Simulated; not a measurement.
# CH2N (doublet): wB97M-V, B2PLYP over a scan of the distance N1–C2, cc-pVDZ

Aim: run CH2N (doublet) with these functionals over a scan of the distance N1–C2, and hold them against the top wave-function level at the same points.

Method: cc-pVDZ, all electrons in the functionals, frozen cores in the correlation of double hybrids and RPA; program: unnamed code, Gaussian basis.

Plan: wB97M-V, B2PLYP, at 0.983 Å; 1.101 Å; 1.237 Å; 1.374 Å; 1.485 Å; 1.722 Å; 1.978 Å; 2.231 Å; 2.672 Å; 3.274 Å; 4.247 Å.

22 further runs of the same task are left out: 4 for a known fault of the program, 15 that didn't finish, 3 set aside as unsound or not needed.

### 1 The system

The geometry derives from a PBE0/def2-TZVP stationary point (not a proven minimum). One bond is set to the value named and the two fragments are kept rigid.

4 atoms, charge 0, spin multiplicity 2.

Atoms are counted from 1 here; the program's logs count them from 0.

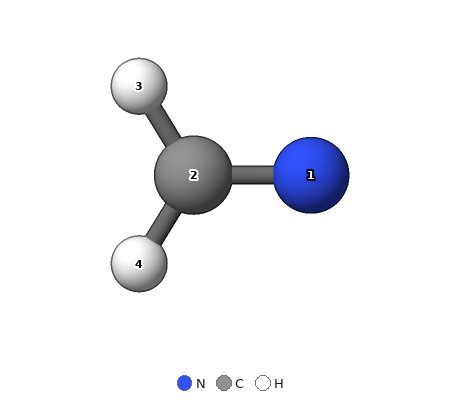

The structure; nitrogen blue, carbon grey, hydrogen white; atoms are numbered from 1 in the order of the file.

No dispersion term is added; wB97M-V holds VV10 nonlocal correlation.

The geometry shown and the zero of energy belong to the point 1.237 Å. The yardstick, UCCSDT(Q), and other wave-function levels (R restricted, U unrestricted, valence and pair active spaces) come from earlier runs.

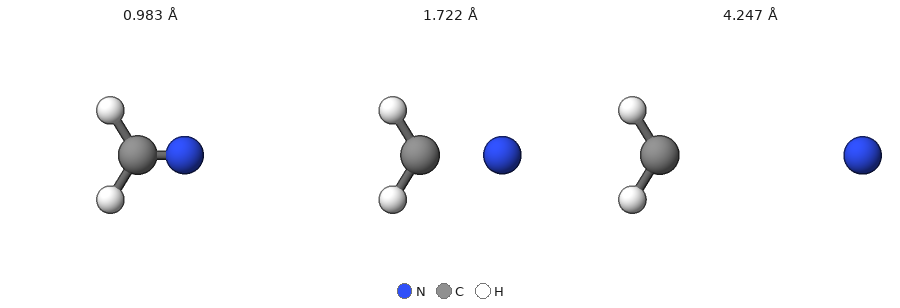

Three points of the scan; sticks are drawn by distance.

### 2 wB97M-V, 0.983 Å

Contents of in.yaml:

```yaml
crystal:
  periodic: [false, false, false]
  atoms:
    - {symbol: N, position_ang: [0.000000, 0.000000, 0.533048]}
    - {symbol: C, position_ang: [0.000000, 0.000000, -0.449952]}
    - {symbol: H, position_ang: [0.000000, -0.937350, -1.022881]}
    - {symbol: H, position_ang: [0.000000, 0.937349, -1.022881]}
basis:
  gaussian: {orbitals: cc-pVDZ}
magnetization: {spin_polarized: true, initial_magnetization: 1}
hamiltonian: {xc: {name: wB97M-V}}
output: {forces: true, orbitals: {seedname: orbitals}}
```

On the command line:

```console
$ dft run in.yaml --threads 1 --pin off --events-out ev --progress --plain --max-ram 2393MiB
```

Log (excerpt; [...] marks lines left out):

```text
Functional definition: wB97M-V
  name "wB97M-V"
  cite "Mardirossian & Head-Gordon, J. Chem. Phys. 144, 214110 (2016) doi:10.1063/1.4952647"
  cite "Becke, J. Chem. Phys. 107, 8554 (1997) doi:10.1063/1.475007"
  cite "Vydrov & Van Voorhis, J. Chem. Phys. 133, 244103 (2010) doi:10.1063/1.3521275"
  # Of w^i u^j: cxij and so on, Table III.
[...]
  gx(w, u) = 1 - cx + cx01*u + cx10*w
  gss(w, u) = css00 + css04*u^4 + css10*w + css20*w^2 + css43*w^4*u^3
  gos(w, u) = cos00 + cos10*w + (cos20 + cos21*u)*w^2 + (cos60 + cos61*u)*w^6
[...]
      + integral(e_c_pw_mod_opposite_spin*gos(b97_w_opposite, b97_u_opposite)) + vv10(b, c)
353 factors; integrals over basis functions are off by at most 8.5e-4 eV
109 factors; integrals over basis functions are off by at most 2.5e-6 eV
[...]
mean field -2551.54464516 eV, -93.7675362105 hartree, gradient 4.2e-5 eV, S^2 0.755022; 0 other end points of the search recorded, 0 dependent functions left out
[...]
reference -2551.54466740 eV, -93.7675370277 hartree; 8, 7 occupied and 30, 31 virtual orbitals, 353 factors
Total energy: -2551.54466740 eV, -93.7675370277 hartree
Atom 0 at     0.000000     0.000000     0.533048 Å, force    -0.000000     0.000000    48.500841 eV/Å
Atom 1 at     0.000000     0.000000    -0.449952 Å, force    -0.000000    -0.000000   -45.775921 eV/Å
Atom 2 at     0.000000    -0.937350    -1.022881 Å, force     0.000000    -0.802505    -1.362460 eV/Å
Atom 3 at     0.000000     0.937349    -1.022881 Å, force     0.000000     0.802505    -1.362460 eV/Å
Dipole moment:     0.000000     0.000000    -0.427970 e Å
```

Run time: 1.7 s. Hardware: 1 thread of Intel Xeon 6975P-C, shared host.

From the report: ⟨S²⟩ of the determinant 0.755 (pure doublet: 0.75).

### 3 wB97M-V, 1.101 Å

Contents of in.yaml:

```yaml
crystal:
  periodic: [false, false, false]
  atoms:
    - {symbol: N, position_ang: [0.000000, 0.000000, 0.592090]}
    - {symbol: C, position_ang: [0.000000, 0.000000, -0.508910]}
    - {symbol: H, position_ang: [0.000000, -0.937350, -1.081839]}
    - {symbol: H, position_ang: [0.000000, 0.937349, -1.081839]}
basis:
  gaussian: {orbitals: cc-pVDZ}
magnetization: {spin_polarized: true, initial_magnetization: 1}
hamiltonian: {xc: {name: wB97M-V}}
output: {forces: true, orbitals: {seedname: orbitals}}
```

The command is unchanged.

Log:

```text
Functional definition: wB97M-V
  name "wB97M-V"
  cite "Mardirossian & Head-Gordon, J. Chem. Phys. 144, 214110 (2016) doi:10.1063/1.4952647"
  cite "Becke, J. Chem. Phys. 107, 8554 (1997) doi:10.1063/1.475007"
  cite "Vydrov & Van Voorhis, J. Chem. Phys. 133, 244103 (2010) doi:10.1063/1.3521275"
  # Of w^i u^j: cxij and so on, Table III.
  parameter omega = 0.3/bohr
  parameter cx = 0.15
  parameter cx01 = 1.007
  parameter cx10 = 0.259
  parameter css00 = 0.443
  parameter css04 = -1.437
  parameter css10 = -4.535
  parameter css20 = -3.390
  parameter css43 = 4.278
  parameter cos00 = 1.000
  parameter cos10 = 1.358
  parameter cos20 = 2.924
  parameter cos21 = -8.812
  parameter cos60 = -1.390
  parameter cos61 = 9.142
  parameter b = 6.0
  parameter c = 0.01
  gx(w, u) = 1 - cx + cx01*u + cx10*w
  gss(w, u) = css00 + css04*u^4 + css10*w + css20*w^2 + css43*w^4*u^3
  gos(w, u) = cos00 + cos10*w + (cos20 + cos21*u)*w^2 + (cos60 + cos61*u)*w^6
  exchange = spin_sum(e_x_unif_sr(omega)*gx(b97_w, b97_u_x)) + cx*exact_x_sr(omega) + exact_x_lr(omega)
  correlation = spin_sum(e_c_pw_mod_same_spin*gss(b97_w, b97_u_same))
      + integral(e_c_pw_mod_opposite_spin*gos(b97_w_opposite, b97_u_opposite)) + vv10(b, c)
353 factors; integrals over basis functions are off by at most 1.1e-3 eV
109 factors; integrals over basis functions are off by at most 3.7e-6 eV
mean field evaluation 1: about -2552.9568 eV, gradient 2.1e1 eV
mean field evaluation 2: about -2553.7127 eV, gradient 1.9e1 eV
mean field evaluation 4: about -2555.2282 eV, gradient 9.4e-1 eV
mean field evaluation 8: about -2555.2384 eV, gradient 2.4e-2 eV
mean field evaluation 16: about -2555.2384 eV, gradient 7.7e-5 eV
mean field -2555.23840485 eV, -93.9032793753 hartree, gradient 7.7e-5 eV, S^2 0.756234; 0 other end points of the search recorded, 0 dependent functions left out
the calculation of the forces begins
reference -2555.23842664 eV, -93.9032801763 hartree; 8, 7 occupied and 30, 31 virtual orbitals, 353 factors
Total energy: -2555.23842664 eV, -93.9032801763 hartree
Atom 0 at     0.000000     0.000000     0.592090 Å, force     0.000000     0.000000    17.606515 eV/Å
Atom 1 at     0.000000     0.000000    -0.508910 Å, force    -0.000000     0.000000   -16.197972 eV/Å
Atom 2 at     0.000000    -0.937350    -1.081839 Å, force     0.000000    -0.478527    -0.704272 eV/Å
Atom 3 at     0.000000     0.937349    -1.081839 Å, force    -0.000000     0.478527    -0.704272 eV/Å
Dipole moment:    -0.000000     0.000000    -0.454346 e Å
```

Wall time 1.7 s (1 thread of Intel Xeon 6975P-C, shared host).

From the report: ⟨S²⟩ of the determinant 0.756 (pure doublet: 0.75).

### 4 wB97M-V, 1.237 Å

Contents of in.yaml:

```yaml
crystal:
  periodic: [false, false, false]
  atoms:
    - {symbol: N, position_ang: [0.000000, 0.000000, 0.660040]}
    - {symbol: C, position_ang: [0.000000, 0.000000, -0.576764]}
    - {symbol: H, position_ang: [0.000000, -0.937350, -1.149693]}
    - {symbol: H, position_ang: [0.000000, 0.937349, -1.149693]}
basis:
  gaussian: {orbitals: cc-pVDZ}
magnetization: {spin_polarized: true, initial_magnetization: 1}
hamiltonian: {xc: {name: wB97M-V}}
output: {orbitals: {seedname: orbitals}}
```

Launched as before.

Log (excerpt; [...] marks lines left out):

```text
Functional definition: wB97M-V
  name "wB97M-V"
  cite "Mardirossian & Head-Gordon, J. Chem. Phys. 144, 214110 (2016) doi:10.1063/1.4952647"
  cite "Becke, J. Chem. Phys. 107, 8554 (1997) doi:10.1063/1.475007"
  cite "Vydrov & Van Voorhis, J. Chem. Phys. 133, 244103 (2010) doi:10.1063/1.3521275"
  # Of w^i u^j: cxij and so on, Table III.
[...]
  gx(w, u) = 1 - cx + cx01*u + cx10*w
[...]
353 factors; integrals over basis functions are off by at most 1.1e-3 eV
109 factors; integrals over basis functions are off by at most 7.3e-6 eV
[...]
mean field -2556.32381985 eV, -93.9431676410 hartree, gradient 2.9e-5 eV, S^2 0.761217; 0 other end points of the search recorded, 0 dependent functions left out
reference -2556.32384161 eV, -93.9431684406 hartree; 8, 7 occupied and 30, 31 virtual orbitals, 353 factors
Total energy: -2556.32384161 eV, -93.9431684406 hartree
```

Wall time 1.4 s (1 thread of Intel Xeon 6975P-C, shared host).

From the report: ⟨S²⟩ of the determinant 0.761 (pure doublet: 0.75).

### 5 wB97M-V, 1.374 Å

Contents of in.yaml:

```yaml
crystal:
  periodic: [false, false, false]
  atoms:
    - {symbol: N, position_ang: [0.000000, 0.000000, 0.728687]}
    - {symbol: C, position_ang: [0.000000, 0.000000, -0.645313]}
    - {symbol: H, position_ang: [0.000000, -0.937350, -1.218242]}
    - {symbol: H, position_ang: [0.000000, 0.937349, -1.218242]}
basis:
  gaussian: {orbitals: cc-pVDZ}
magnetization: {spin_polarized: true, initial_magnetization: 1}
hamiltonian: {xc: {name: wB97M-V}}
output: {forces: true, orbitals: {seedname: orbitals}}
```

The command is unchanged.

Log:

```text
Functional definition: wB97M-V
  name "wB97M-V"
  cite "Mardirossian & Head-Gordon, J. Chem. Phys. 144, 214110 (2016) doi:10.1063/1.4952647"
  cite "Becke, J. Chem. Phys. 107, 8554 (1997) doi:10.1063/1.475007"
  cite "Vydrov & Van Voorhis, J. Chem. Phys. 133, 244103 (2010) doi:10.1063/1.3521275"
  # Of w^i u^j: cxij and so on, Table III.
  parameter omega = 0.3/bohr
  parameter cx = 0.15
  parameter cx01 = 1.007
  parameter cx10 = 0.259
  parameter css00 = 0.443
  parameter css04 = -1.437
  parameter css10 = -4.535
  parameter css20 = -3.390
  parameter css43 = 4.278
  parameter cos00 = 1.000
  parameter cos10 = 1.358
  parameter cos20 = 2.924
  parameter cos21 = -8.812
  parameter cos60 = -1.390
  parameter cos61 = 9.142
  parameter b = 6.0
  parameter c = 0.01
  gx(w, u) = 1 - cx + cx01*u + cx10*w
  gss(w, u) = css00 + css04*u^4 + css10*w + css20*w^2 + css43*w^4*u^3
  gos(w, u) = cos00 + cos10*w + (cos20 + cos21*u)*w^2 + (cos60 + cos61*u)*w^6
  exchange = spin_sum(e_x_unif_sr(omega)*gx(b97_w, b97_u_x)) + cx*exact_x_sr(omega) + exact_x_lr(omega)
  correlation = spin_sum(e_c_pw_mod_same_spin*gss(b97_w, b97_u_same))
      + integral(e_c_pw_mod_opposite_spin*gos(b97_w_opposite, b97_u_opposite)) + vv10(b, c)
354 factors; integrals over basis functions are off by at most 9.4e-4 eV
109 factors; integrals over basis functions are off by at most 8.8e-6 eV
mean field evaluation 1: about -2554.8444 eV, gradient 1.3e1 eV
mean field evaluation 2: about -2555.1217 eV, gradient 1.2e1 eV
mean field evaluation 4: about -2555.8201 eV, gradient 9.6e-1 eV
mean field evaluation 8: about -2555.8414 eV, gradient 1.2e-1 eV
mean field evaluation 16: about -2555.8427 eV, gradient 3.0e-5 eV
mean field -2555.84273408 eV, -93.9254880650 hartree, gradient 3.0e-5 eV, S^2 0.782235; 0 other end points of the search recorded, 0 dependent functions left out
the calculation of the forces begins
reference -2555.84275600 eV, -93.9254888704 hartree; 8, 7 occupied and 30, 31 virtual orbitals, 354 factors
Total energy: -2555.84275600 eV, -93.9254888704 hartree
Atom 0 at     0.000000     0.000000     0.728687 Å, force     0.000000    -0.000000    -6.556227 eV/Å
Atom 1 at     0.000000     0.000000    -0.645313 Å, force    -0.000000    -0.000000     6.232294 eV/Å
Atom 2 at     0.000000    -0.937350    -1.218242 Å, force    -0.000000    -0.144084     0.161967 eV/Å
Atom 3 at     0.000000     0.937349    -1.218242 Å, force     0.000000     0.144084     0.161967 eV/Å
Dipole moment:     0.000000     0.000000    -0.472540 e Å
```

Wall time 1.7 s (1 thread of Intel Xeon 6975P-C, shared host).

From the report: ⟨S²⟩ of the determinant 0.782 (pure doublet: 0.75).

From 1.237 Å: +46.4 kJ/mol.

### 6 wB97M-V, 1.485 Å

Contents of in.yaml:

```yaml
crystal:
  periodic: [false, false, false]
  atoms:
    - {symbol: N, position_ang: [0.000000, 0.000000, 0.784226]}
    - {symbol: C, position_ang: [0.000000, 0.000000, -0.700774]}
    - {symbol: H, position_ang: [0.000000, -0.937350, -1.273703]}
    - {symbol: H, position_ang: [0.000000, 0.937349, -1.273703]}
basis:
  gaussian: {orbitals: cc-pVDZ}
magnetization: {spin_polarized: true, initial_magnetization: 1}
hamiltonian: {xc: {name: wB97M-V}}
output: {orbitals: {seedname: orbitals}}
```

Same command.

Log (excerpt; [...] marks lines left out):

```text
Functional definition: wB97M-V
  name "wB97M-V"
  cite "Mardirossian & Head-Gordon, J. Chem. Phys. 144, 214110 (2016) doi:10.1063/1.4952647"
  cite "Becke, J. Chem. Phys. 107, 8554 (1997) doi:10.1063/1.475007"
  cite "Vydrov & Van Voorhis, J. Chem. Phys. 133, 244103 (2010) doi:10.1063/1.3521275"
  # Of w^i u^j: cxij and so on, Table III.
[...]
  gx(w, u) = 1 - cx + cx01*u + cx10*w
[...]
355 factors; integrals over basis functions are off by at most 1.1e-3 eV
109 factors; integrals over basis functions are off by at most 9.6e-6 eV
[...]
mean field -2554.97807287 eV, -93.8937123517 hartree, gradient 3.0e-5 eV, S^2 0.855546; 0 other end points of the search recorded, 0 dependent functions left out
reference -2554.97809492 eV, -93.8937131619 hartree; 8, 7 occupied and 30, 31 virtual orbitals, 355 factors
Total energy: -2554.97809492 eV, -93.8937131619 hartree
```

Wall time 1.6 s (1 thread of Intel Xeon 6975P-C, shared host).

From the report: ⟨S²⟩ of the determinant 0.856 (pure doublet: 0.75).

From 1.237 Å: +129.8 kJ/mol.

### 7 wB97M-V, 1.722 Å

Contents of in.yaml:

```yaml
crystal:
  periodic: [false, false, false]
  atoms:
    - {symbol: N, position_ang: [0.000000, 0.000000, 0.902810]}
    - {symbol: C, position_ang: [0.000000, 0.000000, -0.819190]}
    - {symbol: H, position_ang: [0.000000, -0.937350, -1.392119]}
    - {symbol: H, position_ang: [0.000000, 0.937349, -1.392119]}
basis:
  gaussian: {orbitals: cc-pVDZ}
magnetization: {spin_polarized: true, initial_magnetization: 1}
hamiltonian: {xc: {name: wB97M-V}}
output: {forces: true, orbitals: {seedname: orbitals}}
```

Launched as before.

Log:

```text
Functional definition: wB97M-V
  name "wB97M-V"
  cite "Mardirossian & Head-Gordon, J. Chem. Phys. 144, 214110 (2016) doi:10.1063/1.4952647"
  cite "Becke, J. Chem. Phys. 107, 8554 (1997) doi:10.1063/1.475007"
  cite "Vydrov & Van Voorhis, J. Chem. Phys. 133, 244103 (2010) doi:10.1063/1.3521275"
  # Of w^i u^j: cxij and so on, Table III.
  parameter omega = 0.3/bohr
  parameter cx = 0.15
  parameter cx01 = 1.007
  parameter cx10 = 0.259
  parameter css00 = 0.443
  parameter css04 = -1.437
  parameter css10 = -4.535
  parameter css20 = -3.390
  parameter css43 = 4.278
  parameter cos00 = 1.000
  parameter cos10 = 1.358
  parameter cos20 = 2.924
  parameter cos21 = -8.812
  parameter cos60 = -1.390
  parameter cos61 = 9.142
  parameter b = 6.0
  parameter c = 0.01
  gx(w, u) = 1 - cx + cx01*u + cx10*w
  gss(w, u) = css00 + css04*u^4 + css10*w + css20*w^2 + css43*w^4*u^3
  gos(w, u) = cos00 + cos10*w + (cos20 + cos21*u)*w^2 + (cos60 + cos61*u)*w^6
  exchange = spin_sum(e_x_unif_sr(omega)*gx(b97_w, b97_u_x)) + cx*exact_x_sr(omega) + exact_x_lr(omega)
  correlation = spin_sum(e_c_pw_mod_same_spin*gss(b97_w, b97_u_same))
      + integral(e_c_pw_mod_opposite_spin*gos(b97_w_opposite, b97_u_opposite)) + vv10(b, c)
355 factors; integrals over basis functions are off by at most 1.4e-3 eV
109 factors; integrals over basis functions are off by at most 9.3e-6 eV
mean field evaluation 1: about -2552.0921 eV, gradient 8.9e0 eV
mean field evaluation 2: about -2552.0856 eV, gradient 1.1e1 eV
mean field evaluation 4: about -2552.6595 eV, gradient 1.1e0 eV
mean field evaluation 8: about -2552.4876 eV, gradient 5.6e-1 eV
mean field evaluation 16: about -2553.0116 eV, gradient 2.5e-5 eV
mean field evaluation 32: about -2553.0116 eV, gradient 3.1e-5 eV
mean field -2553.01163779 eV, -93.8214471954 hartree, gradient 2.5e-5 eV, S^2 1.327244; 1 other end points of the search recorded, 0 dependent functions left out
the calculation of the forces begins
reference -2553.01165991 eV, -93.8214480082 hartree; 8, 7 occupied and 30, 31 virtual orbitals, 355 factors
Total energy: -2553.01165991 eV, -93.8214480082 hartree
Atom 0 at     0.000000     0.000000     0.902810 Å, force     0.000000     0.000000    -7.415661 eV/Å
Atom 1 at     0.000000     0.000000    -0.819190 Å, force    -0.000000    -0.000000     6.347333 eV/Å
Atom 2 at     0.000000    -0.937350    -1.392119 Å, force     0.000000    -0.110868     0.534164 eV/Å
Atom 3 at     0.000000     0.937349    -1.392119 Å, force    -0.000000     0.110868     0.534164 eV/Å
Dipole moment:    -0.000000     0.000000    -0.401243 e Å
```

Run time: 2.8 s. Hardware: 1 thread of Intel Xeon 6975P-C, shared host.

From the report: ⟨S²⟩ of the determinant 1.327 (pure doublet: 0.75). The determinant is far from a pure spin state, so its energy mixes those of several spin states (harmless only where they are near-degenerate, as at dissociation).

From 1.237 Å: +319.6 kJ/mol.

(Continued in part 2 of 3.)
